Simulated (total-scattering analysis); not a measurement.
# G(r) of liquid CoAl₂O₄

Liquid CoAl₂O₄ at 3170 K, in a periodic box of 448 atoms; classical molecular dynamics, Morse and Coulomb pair potential with partial charges (Pedone, Malavasi, Menziani, Cormack and Segre, J. Phys. Chem. B 110, 11780 (2006)). The density is 3.35 g/cm³. All curves are averages over 5.2 ps.

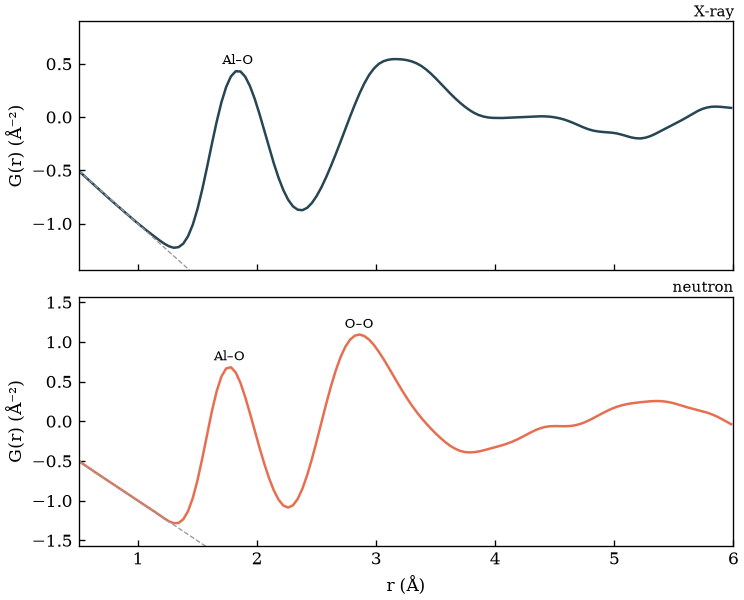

In the X-ray curve the peak at 1.84 Å comes mainly from Al–O pairs. In the neutron curve the peak at 1.77 Å comes mainly from Al–O pairs and that at 2.86 Å from O–O pairs. X-rays bring out Al–Co (19 % of their weight at Q = 0, 3 % for neutrons), neutrons O–O (51 % against 14 %). At small r no two atoms meet, and G(r) follows −4πρ₀r (dashed) with ρ₀ = 0.0799 atoms per Å³. Measured curves are checked by that slope. The curves include the broadening of a measurement up to Q = 20 Å⁻¹ with a Lorch window.

Unless a measurement is named, the values are calculated.

Cost of the run (LAMMPS, dynamics of 58181 steps in all, Al2CoO4, 448 atoms): 2.2 min of wall time on 1 thread of Intel Xeon Platinum 8488C (Sapphire Rapids), shared host.
